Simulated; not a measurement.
# Where the states of a RuSi(100) film live

A slab of RuSi (space group Pm3̄m) with (100) faces that both end in Ru, which leaves the slab with another make-up than the crystal, 11 atomic planes thick (a = 2.916 Å in the plane). The left map weighs each state by its share in the outer layers of one face and the vacuum above them, the right one by its share in a slice in the middle. Calculated with the PBEsol functional (a plane-wave cutoff of 420 eV and 12 × 12 × 1 k-points). Zero is the Fermi level.

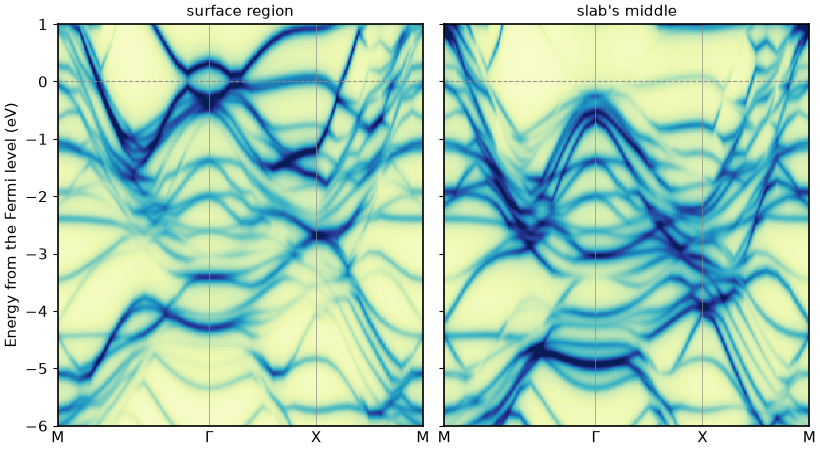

Of the levels at the labelled points, these lie mostly in the outer regions and hardly in the middle one:

```
point  energy (eV)  weight in the two outer regions (%)  weight in the middle region (%)
    X        −1.20                                   99                                0
    Γ         0.32                                   96                                0
    Γ        −0.38                                   94                                1
    X        −1.64                                   87                                1
    Γ        −3.41                                   84                                1
```

A surface state looks like this in a slab calculation. For comparison, half of all levels shown have more than 36 % of their weight in the outer regions and more than 22 % in the middle one. In a film of 11 planes other surface states can reach the middle too and so miss this list.

For this picture levels are drawn 140 meV wide (full width at half height), and joined by number between the computed points, so a crossing can look like a narrow gap; dark means much weight. Each panel has its own colour scale. Whether RuSi takes this crystal structure at room conditions isn't tested here. Spin–orbit coupling is left out.

Measured cost: 18 s on 4 threads of Arm Neoverse V1, shared host (SCF, states at listed k-points and DOS, PBEsol, Si5Ru6, 11 atoms, k-mesh 12×12×1, cutoff 420 eV).
